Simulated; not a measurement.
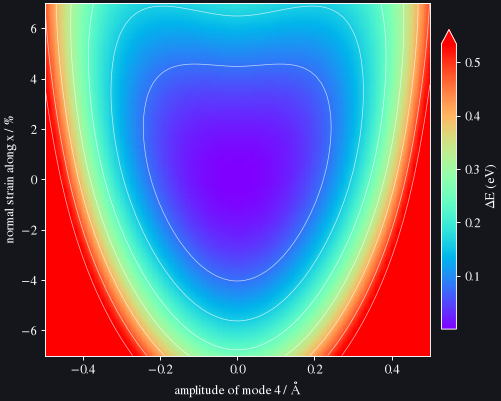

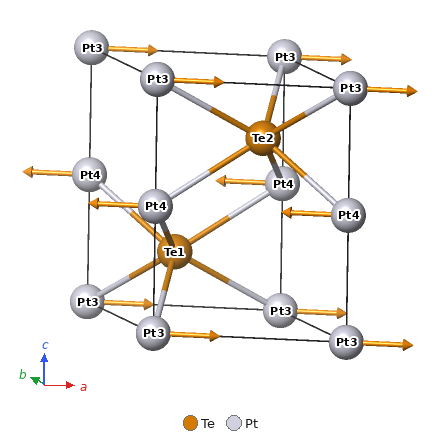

Energy landscape of TePt (P6_3/mmc, No. 194; 4 atoms in the cell). The energy is mapped over a normal mode and a strain (zone-centre modes of the 4-atom cell of this scan) (x along [1 0 0], y along [1 2 0], z along [0 0 1] of the conventional cell). The first coordinate is: amplitude of mode 4 (41 cm⁻¹), largest displacement in the unstrained cell; the second: normal strain along x. Nothing is relaxed (the pattern is fixed in fractional coordinates). The grid has 5 × 5 points; 15 points were computed and 10 follow by symmetry. Points are written as (first, second). Energies: eV per cell, counted from the lowest grid point. All numbers below come from DFT PBEsol, scalar-relativistic, plane waves, PAW. Settings: cutoff 420 eV, k-mesh 12×12×8 in the order of the run's cell vectors, gaussian smearing 0.15 eV, no spin polarisation.

The picture shows a smooth colour map with a few white contour lines, one colour for all values above the top of the scale. Between grid points the surface is interpolated. The second picture is the structure at the lowest point

What does the map say about the system?

Answer. The lowest grid point is at (0.00 Å, 0.0 %). It is the only kind of minimum in the scanned range. The highest grid point, (−0.50 Å, −7.0 %), lies 1.60 eV above the lowest.

Grid values (eV):

```csv
"second ↓, first →",−0.50,−0.25,0.00,0.25,0.50
7.0,0.48,0.17,0.18,0.17,0.48
3.5,0.57,0.09,0.05,0.09,0.57
0.0,0.77,0.11,0.00,0.11,0.77
−3.5,1.11,0.23,0.06,0.23,1.11
−7.0,1.60,0.51,0.26,0.51,1.60
```

Each point was launched as `dft run input.yaml --threads 2 --pin off --max-ram 4096MiB --backend cpu --events-out ev --progress --plain --runs-dir out`. Time for the 15 points that were run: 15 min on 2 threads of Arm Neoverse N1, on a shared host.

PAW datasets: the set soft_1.
